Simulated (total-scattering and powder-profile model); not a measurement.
# Peak widths in the powder pattern of NaMoO₂: size and strain

NaMoO₂ in the trigonal space group R3̄m, a = 3.234 Å and c = 15.658 Å (computed by DFT). The lines were simulated for neutrons of 2.41 Å with everything equal but the crystallites: large ones, ones of 50 nm and 8 nm, and ones with a microstrain of 0.4 %. The left panel shows the shape that the simulation gives one line, without its neighbours; the right one shows the widths of all lines.

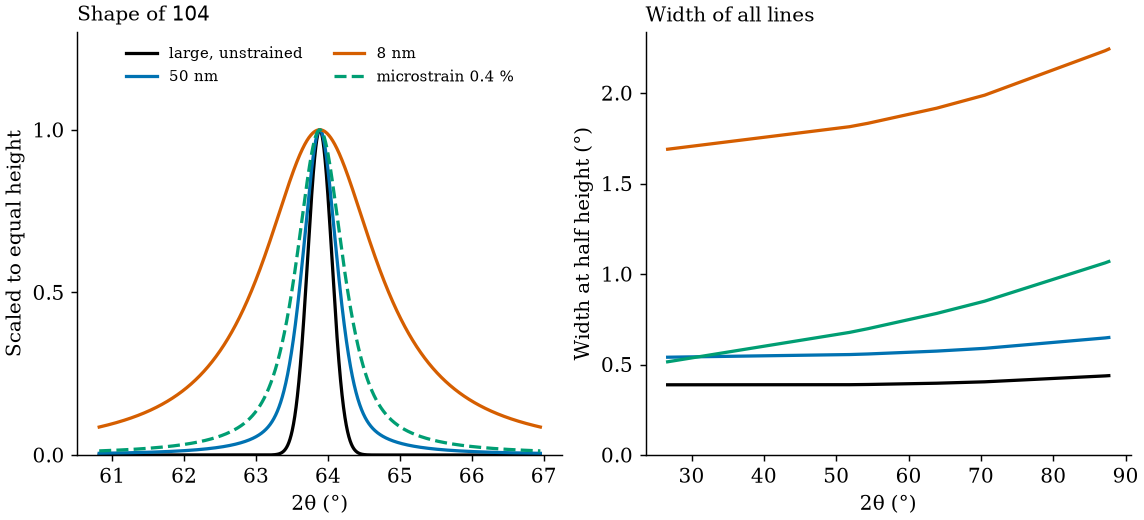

(104) at 63.9° is 0.397° wide for large, unstrained crystallites, which is the instrument's share, and 1.917° for crystallites of 8 nm. Scherrer's formula D = 0.9λ/(β cos θ), with the difference of 1.520° as β, gives 9.6 nm against the 8 nm put in; the two widths don't simply add, since the instrument's part is Gaussian and that of the size Lorentzian. Microstrain, a spread of the lattice constants, broadens lines by 4ε tan θ and so acts most at high angles (0.515° to 1.069° wide over this range at 0.4 %), while the size broadens them by 1/cos θ, nearly evenly at low angles. That difference tells the two apart. The run says nothing on whether this crystal structure is the stable one.
